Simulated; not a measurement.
# Spin–orbit coupling in the absorption of AlAs

AlAs (space group F4̄3m, No. 216); a = 5.661 Å. Both runs use PBE on 8 × 8 × 8 k-points, for independent particles; one adds spin–orbit coupling. The plot shows ε₂.

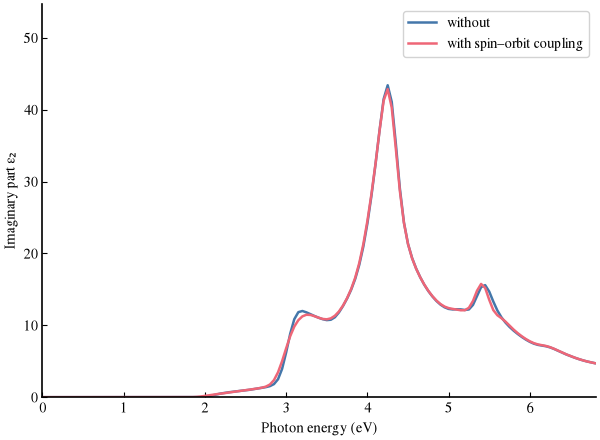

```
                     run  smallest vertical gap (eV)    ε∞  one peak of ε₂ (eV)
                 without                        2.05  9.87                  4.2
with spin–orbit coupling                        1.96  9.88                  4.2
```

The coupling changes the smallest vertical gap by −0.09 eV. In the range drawn the two curves lie at most 3 % of the tallest peak apart. Small bumps can be left over from the k-mesh. The attraction between electron and hole is left out; it would move strength to lower energies. Local fields are left out. The smallest gap of all, 1.55 eV on the mesh, is indirect; the weak absorption that sets in there needs phonons and is missing here. PBE as a rule gives too small a gap.

Values given without a source come from calculations.

Run times and hardware (SCF and optical response, AlAs, 2 atoms, k-mesh 7×7×7, cutoff 420 eV, dense mesh 8×8×8), all on 4 threads of Intel Xeon 6975P-C (Granite Rapids), shared host:

| level | wall time |
| --- | --- |
| PBE | 2.5 s |
| PBE, spin-orbit | 13 s |
